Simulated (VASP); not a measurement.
# LiSbSeS with PBE: from relaxation to properties, part 3 of 5

Wanted: the relaxed cell of LiSbSeS and its properties. The cell is invented: it takes the structure of a Materials Project entry for AgSbSeS (space group 123 there), with some of its atoms replaced by other elements, volume scaled by an estimate. It may not be a known or stable phase.

VASP 6.6.1; PBE; plane waves and PAW (Sb, Se, S, Li_sv); invented cell.

So far, gap on the k-mesh (eV): step 2 (rough relaxation of the start cell) 0.321.

## 5. Band structure (PBE)

Levels along the symmetry lines show where the bands peak and cross; KPOINTS_OPT computes them in the converged potential.

INCAR

```
SYSTEM = LiSbSeS
PREC = Accurate
ENCUT = 650
EDIFF = 1E-06
NELM = 100
ISMEAR = 0
SIGMA = 0.05
LREAL = .FALSE.
ALGO = Normal
GGA = PE
NBANDS = 24
LORBIT = 11
LWAVE = .FALSE.
LCHARG = .FALSE.
KPAR = 2
```

POSCAR

```
LiSbSeS
1.0
    3.9347262907      0.0000000000      0.0000000000
    0.0000000000      3.9347262907      0.0000000000
    0.0000000000      0.0000000000      5.5444618832
Sb Se S Li
1 1 1 1
Direct
    0.5000000000      0.5000000000      0.5000000000
    0.5000000000      0.5000000000      0.0000000000
    0.0000000000      0.0000000000      0.5000000000
    0.0000000000      0.0000000000      0.0000000000
```

KPOINTS

```
Automatic mesh
0
Gamma
6 6 4
0 0 0
```

KPOINTS_OPT

```
Line mode
16
Line-mode
Reciprocal
  0.00000000   0.00000000   0.00000000 GAMMA
  0.00000000   0.50000000   0.00000000 X

  0.00000000   0.50000000   0.00000000 X
  0.50000000   0.50000000   0.00000000 M

  0.50000000   0.50000000   0.00000000 M
  0.00000000   0.00000000   0.00000000 GAMMA

  0.00000000   0.00000000   0.00000000 GAMMA
  0.00000000   0.00000000   0.50000000 Z

  0.00000000   0.00000000   0.50000000 Z
  0.00000000   0.50000000   0.50000000 R

  0.00000000   0.50000000   0.50000000 R
  0.50000000   0.50000000   0.50000000 A

  0.50000000   0.50000000   0.50000000 A
  0.00000000   0.00000000   0.50000000 Z

  0.00000000   0.50000000   0.00000000 X
  0.00000000   0.50000000   0.50000000 R

  0.50000000   0.50000000   0.00000000 M
  0.50000000   0.50000000   0.50000000 A
```

PAW data sets: Sb, Se, S and Li_sv (PBE family, release 64).

Run with:

```sh
$ mpirun -np 2 vasp_std
```

The log of the run:

```text
[... set-up lines as in an earlier step ...]
 entering main loop
       N       E                     dE             d eps       ncg     rms          rms(c)
DAV:   1     0.943719127288E+02    0.94372E+02   -0.80923E+03  1440   0.858E+02
DAV:   2    -0.896259757004E+01   -0.10333E+03   -0.97874E+02  1864   0.154E+02
DAV:   3    -0.166395911066E+02   -0.76770E+01   -0.75946E+01  1904   0.414E+01
DAV:   4    -0.170117001781E+02   -0.37211E+00   -0.37087E+00  2136   0.754E+00
DAV:   5    -0.170150032883E+02   -0.33031E-02   -0.33030E-02  1864   0.773E-01    0.671E+00
DAV:   6    -0.160877123600E+02    0.92729E+00   -0.10801E+00  1616   0.406E+00    0.445E+00
DAV:   7    -0.160049869371E+02    0.82725E-01   -0.49786E-01  1800   0.249E+00    0.216E+00
DAV:   8    -0.160042992638E+02    0.68767E-03   -0.89268E-02  1648   0.119E+00    0.587E-01
DAV:   9    -0.160008837498E+02    0.34155E-02   -0.15917E-02  1744   0.503E-01    0.179E-01
DAV:  10    -0.160011318189E+02   -0.24807E-03   -0.20172E-03  1832   0.181E-01    0.109E-01
DAV:  11    -0.160011228174E+02    0.90015E-05   -0.51263E-04  1632   0.815E-02    0.269E-02
DAV:  12    -0.160011178235E+02    0.49940E-05   -0.58580E-05  1728   0.321E-02    0.113E-02
DAV:  13    -0.160011167689E+02    0.10546E-05   -0.11275E-05  1744   0.129E-02    0.561E-03
DAV:  14    -0.160011169727E+02   -0.20382E-06   -0.13772E-06  1384   0.467E-03
   1 F= -.16001117E+02 E0= -.16000795E+02  d E =-.644275E-03
 Start KPOINTS_OPT (optional k-point list driver)
k-point batch [1-30\144]
       N       E                     dE             ncg
DAV:   1     0.337638246894E+03   -0.13758E+05     1440
DAV:   2    -0.269368097446E+04   -0.30313E+04     1936
DAV:   3    -0.291417432808E+04   -0.22049E+03     1992
DAV:   4    -0.292340023528E+04   -0.92259E+01     2104
DAV:   5    -0.292348857928E+04   -0.88344E-01     1856
DAV:   6    -0.292349097444E+04   -0.23952E-02     2080
DAV:   7    -0.292349099706E+04   -0.22619E-04     1920
DAV:   8    -0.292349099761E+04   -0.55352E-06     1464
[...]
k-point batch [121-144\144]
       N       E                     dE             ncg
DAV:   1     0.337844272888E+04   -0.17547E+05     1152
DAV:   2     0.105525036947E+04   -0.23232E+04     1536
DAV:   3     0.898425607635E+03   -0.15682E+03     1600
DAV:   4     0.891331206739E+03   -0.70944E+01     1752
DAV:   5     0.891264123741E+03   -0.67083E-01     1456
DAV:   6     0.891262406077E+03   -0.17177E-02     1688
DAV:   7     0.891262391008E+03   -0.15069E-04     1472
DAV:   8     0.891262390512E+03   -0.49510E-06     1328
```

Run time: 2.3 min. Hardware: 2 MPI ranks of AMD EPYC 7R43, shared host; peak memory 0.59 GiB.

From OUTCAR (step 5):

```text
   k-points           NKPTS =     30   k-points in BZ     NKDIM =     30   number of bands    NBANDS=     24

   NELECT =      20.0000    total number of electrons

 E-fermi :   4.7387

 k-point     1 :       0.0000    0.0000    0.0000
  band No.  band energies     occupation
    ...
      6       0.7388      2.00000
      7       0.7388      2.00000
      8       3.3004      2.00000
      9       4.2635      2.00000
     10       4.2635      2.00000
     11       8.0793      0.00000
     12       8.9313      0.00000
     13       9.1944      0.00000
     14       9.1944      0.00000
     15      10.8938      0.00000
    ...

  Total        0.0073783      0.0073783      0.0091928      0.0000000     -0.0000000      0.0000000
  in kB        0.1377133      0.1377133      0.1715811      0.0000000     -0.0000000      0.0000000
  external PRESSURE =       0.1490026 kB  Pullay stress =       0.0000000 kB

  FREE ENERGIE OF THE ION-ELECTRON SYSTEM (eV)
  ---------------------------------------------------
  free  energy   TOTEN  =       -16.0011169727 eV

  energy  without entropy=      -16.0004726979  energy(sigma->0) =      -16.00079484

[... 9 parts as in an earlier step ...]

[... 8 further parts left out ...]
```

The k-mesh is coarse for a metal. Spin-orbit coupling is off here; with elements this heavy it splits and shifts levels by tenths of an eV or more.

This step gave:

```
bands    : 24
pressure : 0.01490 GPa
metallic : yes
```

The electronic bands at the labelled points (eV, zero at the Fermi level; # counts the bands kept):

| point | #4 | #5 | #6 | #7 | #8 | #9 | #10 | #11 |
| --- | --- | --- | --- | --- | --- | --- | --- | --- |
| Γ | -4.00 | -1.44 | -0.48 | -0.48 | 3.34 | 4.19 | 4.46 | 4.46 |
| X | -2.81 | -2.43 | -1.09 | -0.70 | 0.27 | 1.29 | 5.45 | 5.53 |
| M | -4.20 | -2.38 | -2.09 | -2.09 | 3.81 | 3.81 | 4.60 | 5.49 |
| Γ | -4.00 | -1.44 | -0.48 | -0.48 | 3.34 | 4.19 | 4.46 | 4.46 |
| Z | -3.21 | -0.78 | -0.78 | -0.62 | 1.42 | 3.66 | 4.05 | 4.05 |
| R | -1.87 | -0.97 | -0.41 | -0.27 | 0.04 | 0.23 | 0.90 | 4.77 |
| A | -2.71 | -2.71 | -2.39 | 0.00 | 0.95 | 4.90 | 4.90 | 6.36 |
| Z | -3.21 | -0.78 | -0.78 | -0.62 | 1.42 | 3.66 | 4.05 | 4.05 |
| jump to X | -2.81 | -2.43 | -1.09 | -0.70 | 0.27 | 1.29 | 5.45 | 5.53 |
| R | -1.87 | -0.97 | -0.41 | -0.27 | 0.04 | 0.23 | 0.90 | 4.77 |
| jump to M | -4.20 | -2.38 | -2.09 | -2.09 | 3.81 | 3.81 | 4.60 | 5.49 |
| A | -2.71 | -2.71 | -2.39 | 0.00 | 0.95 | 4.90 | 4.90 | 6.36 |

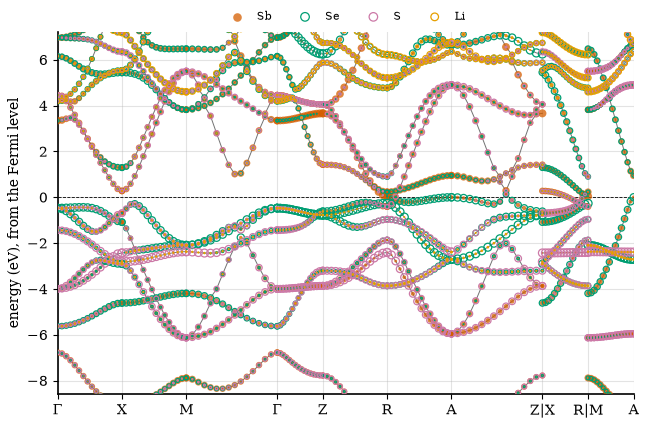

Electronic bands along the path; dots are coloured as in the legend, and their area grows with the weight.

There is no gap at this level.

## 6. Density of states (PBE)

Here the states are counted by energy and projected on the atoms. The mesh is finer than in the run before.

INCAR: that of step 5 with these lines changed.

```diff
@@ -5,3 +5,3 @@
 NELM = 100
-ISMEAR = 0
+ISMEAR = -5
 SIGMA = 0.05
@@ -15 +15,2 @@
 KPAR = 2
+NEDOS = 2001
```

POSCAR is that of step 5.

KPOINTS

```
Automatic mesh
0
Gamma
8 8 6
0 0 0
```

Run with:

```sh
$ mpirun -np 2 vasp_std
```

The log of the run:

```text
[... set-up lines as in an earlier step ...]
 entering main loop
       N       E                     dE             d eps       ncg     rms          rms(c)
DAV:   1     0.945714380404E+02    0.94571E+02   -0.80326E+03  2880   0.855E+02
DAV:   2    -0.890143242326E+01   -0.10347E+03   -0.98326E+02  3760   0.154E+02
DAV:   3    -0.167242829211E+02   -0.78229E+01   -0.77441E+01  3912   0.413E+01
DAV:   4    -0.170513073227E+02   -0.32702E+00   -0.32598E+00  4248   0.729E+00
DAV:   5    -0.170542041092E+02   -0.28968E-02   -0.28967E-02  3760   0.755E-01    0.663E+00
DAV:   6    -0.161401386922E+02    0.91407E+00   -0.10535E+00  3296   0.404E+00    0.442E+00
DAV:   7    -0.160629298266E+02    0.77209E-01   -0.49535E-01  3664   0.247E+00    0.215E+00
DAV:   8    -0.160572804266E+02    0.56494E-02   -0.79981E-02  3368   0.114E+00    0.522E-01
DAV:   9    -0.160563388870E+02    0.94154E-03   -0.12581E-02  3568   0.449E-01    0.168E-01
DAV:  10    -0.160565286967E+02   -0.18981E-03   -0.12482E-03  3608   0.152E-01    0.955E-02
DAV:  11    -0.160563719763E+02    0.15672E-03   -0.34968E-04  3440   0.708E-02    0.305E-02
DAV:  12    -0.160564380646E+02   -0.66088E-04   -0.58685E-05  3352   0.303E-02    0.151E-02
DAV:  13    -0.160564681533E+02   -0.30089E-04   -0.12311E-05  3664   0.125E-02    0.294E-03
DAV:  14    -0.160564567843E+02    0.11369E-04   -0.12106E-06  2688   0.452E-03    0.180E-03
DAV:  15    -0.160564497986E+02    0.69857E-05   -0.28003E-07  2104   0.207E-03    0.114E-03
DAV:  16    -0.160564545793E+02   -0.47807E-05   -0.74438E-08  1864   0.112E-03    0.360E-04
DAV:  17    -0.160564550796E+02   -0.50023E-06   -0.90466E-09  1896   0.403E-04
   1 F= -.16056455E+02 E0= -.16056455E+02  d E =0.000000E+00
 -----------------------------------------------------------------------------
|                                                                             |
|           W    W    AA    RRRRR   N    N  II  N    N   GGGG   !!!           |
|           W    W   A  A   R    R  NN   N  II  NN   N  G    G  !!!           |
|           W    W  A    A  R    R  N N  N  II  N N  N  G       !!!           |
|           W WW W  AAAAAA  RRRRR   N  N N  II  N  N N  G  GGG   !            |
|           WW  WW  A    A  R   R   N   NN  II  N   NN  G    G                |
|           W    W  A    A  R    R  N    N  II  N    N   GGGG   !!!           |
|                                                                             |
|     Tetrahedron method does not include variations of the Fermi             |
|     occupations, so forces and stress will be inaccurate. We suggest        |
|     using a different smearing scheme ISMEAR = 1 or 2 for metals in         |
|     relaxations.                                                            |
|                                                                             |
 -----------------------------------------------------------------------------
```

Run time: 97 s. Hardware: 2 MPI ranks; peak memory 0.65 GiB.

Parts of OUTCAR (step 6):

```text
   k-points           NKPTS =     60   k-points in BZ     NKDIM =     60   number of bands    NBANDS=     24

   NELECT =      20.0000    total number of electrons

 E-fermi :   4.7056

 k-point     1 :       0.0000    0.0000    0.0000
  band No.  band energies     occupation
    ...
      6       0.7432      2.00000
      7       0.7432      2.00000
      8       3.3086      2.00000
      9       4.2521      2.00000
     10       4.2521      2.00000
     11       8.0803      0.00000
     12       8.9276      0.00000
     13       9.2024      0.00000
     14       9.2024      0.00000
     15      10.8987      0.00000
    ...

  Total        0.0694923      0.0694923     -0.0698442      0.0000000      0.0000000      0.0000000
  in kB        1.2970566      1.2970566     -1.3036251      0.0000000      0.0000000      0.0000000
  external PRESSURE =       0.4301627 kB  Pullay stress =       0.0000000 kB

  FREE ENERGIE OF THE ION-ELECTRON SYSTEM (eV)
  ---------------------------------------------------
  free  energy   TOTEN  =       -16.0564550796 eV

  energy  without entropy=      -16.0564550796  energy(sigma->0) =      -16.05645508

[... 7 parts as in an earlier step ...]

[... 10 further parts left out ...]
```

With tetrahedra the forces and stress of a metal are not exact derivatives of the energy.

Numbers from this step:

```yaml
scf_cycles: 17
irreducible_k_points: 60
free_energy_toten: -16.06 eV
fermi_energy: 4.706 eV
pressure: 0.04302 GPa
dos_at_the_fermi_level: 0.02364 states/eV/cell
```

The density of states has structure finer than the step of the table below, so its rows give means over 1 eV, whole bins alone (the curve runs from -12.0 to 7.17 eV). Peaks (eV: height): total -1.4: 3.58, -0.6: 4.29, 5.5: 3.92, 6.8: 3.62; Se p -2.4: 0.509, -1.4: 0.916, -0.6: 1.62, 4.7: 0.359; S p -3.8: 0.662, -3.4: 0.587, -2.5: 0.831, -1.5: 0.632; Sb p -3.8: 0.281, 1.1: 0.462, 3.7: 0.363, 4.7: 0.441; Sb s -8.9: 0.513, -1.4: 0.119, -0.6: 0.140.

States under -12.0 eV and over 7.2 eV are left out. The density of states by energy, zero at the Fermi level; means over each step; values in states/eV/cell:

| energy (eV) | total | Se p | S p | Sb p | Sb s | S s | Se s |
| --- | --- | --- | --- | --- | --- | --- | --- |
| -11 | 0 | 0 | 0 | 0 | 0 | 0 | 0 |
| -10 | 0.359 | 0.0104 | 0.0162 | 0.00211 | 0.161 | 0.0128 | 0.0143 |
| -9 | 1.13 | 0.0247 | 0.0487 | 0.00900 | 0.487 | 0.0615 | 0.0959 |
| -8 | 0.468 | 0.00959 | 0.0172 | 0.00469 | 0.197 | 0.0539 | 0.0336 |
| -7 | 0.0395 | 6.4e-4 | 0.00102 | 4.4e-4 | 0.0172 | 0.00661 | 0.00199 |
| -6 | 0.274 | 0.00439 | 0.0661 | 0.0408 | 0.00176 | 0.00155 | 4.2e-5 |
| -5 | 1.22 | 0.101 | 0.234 | 0.174 | 0.0142 | 0.00717 | 0.00453 |
| -4 | 2.12 | 0.206 | 0.459 | 0.241 | 0.0250 | 0.0133 | 0.0168 |
| -3 | 2.24 | 0.271 | 0.548 | 0.135 | 0.0374 | 0.0176 | 0.0147 |
| -2 | 2.64 | 0.587 | 0.487 | 0.108 | 0.0553 | 0.0116 | 0.00886 |
| -1 | 2.99 | 0.975 | 0.386 | 0.0956 | 0.0830 | 0.0125 | 0.0116 |
| 0 | 0.565 | 0.173 | 0.0392 | 0.0540 | 0.0287 | 0.00900 | 0.00277 |
| 1 | 1.20 | 0.0690 | 0.101 | 0.370 | 0.0151 | 0.0369 | 0.0161 |
| 2 | 1.17 | 0.0851 | 0.133 | 0.334 | 0.0242 | 0.0205 | 0.0145 |
| 3 | 1.28 | 0.0797 | 0.201 | 0.299 | 0.0320 | 0.0145 | 0.0118 |
| 4 | 1.53 | 0.0794 | 0.258 | 0.295 | 0.0219 | 0.00834 | 0.0138 |
| 5 | 2.29 | 0.164 | 0.122 | 0.221 | 0.00818 | 0.0127 | 0.0350 |
| 6 | 2.93 | 0.177 | 0.0992 | 0.180 | 0.00534 | 0.0187 | 0.0328 |

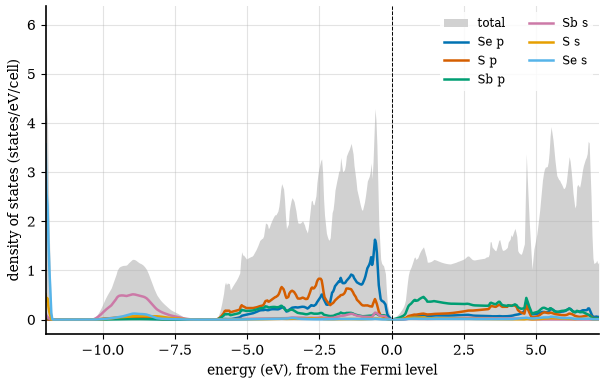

Density of states, plotted against energy.

The finer mesh and the other smearing move the Fermi level by -0.03 eV from the 6×6×4 run, a small shift, which tests the Fermi level alone. Of the states within 0.3 eV of the Fermi level, the largest shares in the PAW spheres are Se p 29 %, Sb p 11 % and Sb s 6 %. The rest lies in smaller channels or between the spheres.

[end of part 3 of 5]

[Lines on the potential files, build, host, timing and source positions are cut from VASP's logs without a mark.]

[Logs are printed without paths, hosts, clocks, repeated set-up lines and the standing remarks that a program may print on its own settings, such as how far it seeks lower states.]

[Hosts, paths, dates, database ids (printed as entryN), source tags and the programs' standing remarks are cut or masked in the printed files.]

[A measured line is paired with the nearest computed mode of its activity, which favours agreement.]

[In band tables of VASP the shares of atoms and orbitals are scaled to a sum of 1 inside the atoms' spheres.]
